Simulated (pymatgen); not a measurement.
# NaNiO₂ seen with X-rays and with neutrons

NaNiO₂, trigonal, space group R3̄m (No. 166), a = 2.945 Å and c = 15.519 Å (computed by DFT). The two patterns below are simulations from the same structure, for Mo Kα radiation (0.7107 Å) and neutrons of 1.494 Å (without magnetic scattering). The axis d doesn’t depend on the wavelength, so lines of the same planes stand at the same place.

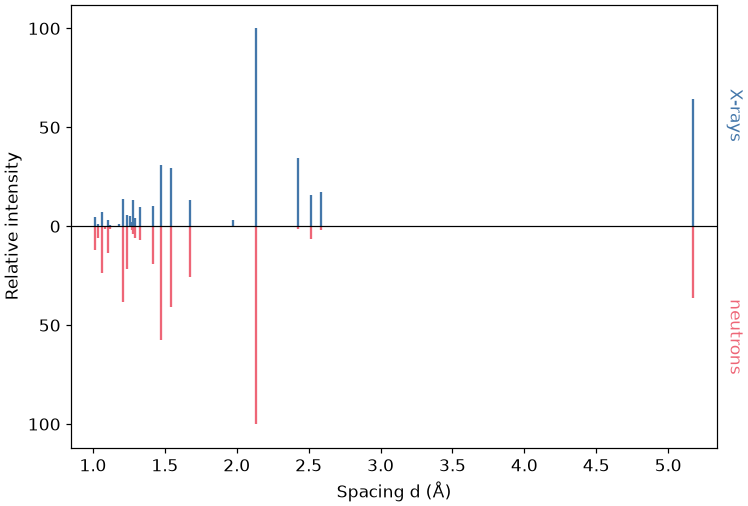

(104), at d = 2.131 Å, is the strongest line with both in the range shown. (110) goes from 31 % with X-rays to 58 % with neutrons. (012) goes from 35 % with X-rays to 2 % with neutrons. X-rays scatter from electrons, so Ni with 28 of them outweighs O with 8, and the atoms' scattering falls off towards small d. Neutrons scatter from nuclei, without such a fall-off, and with scattering lengths that have nothing to do with the number of electrons: 10.3 fm for Ni, 3.6 fm for Na and 5.8 fm for O. Both patterns are scaled to their strongest line in the range shown; lines under about 0.5 % are missing. Whether NaNiO₂ takes this structure at room conditions isn't tested here.

Measured cost of the runs behind these results (pymatgen, NaNiO2), all on 1 thread of Arm Neoverse V2, shared host:

| run | wall time |
| --- | --- |
| X-ray powder pattern | 1.2 s |
| neutron powder pattern | 1.2 s |
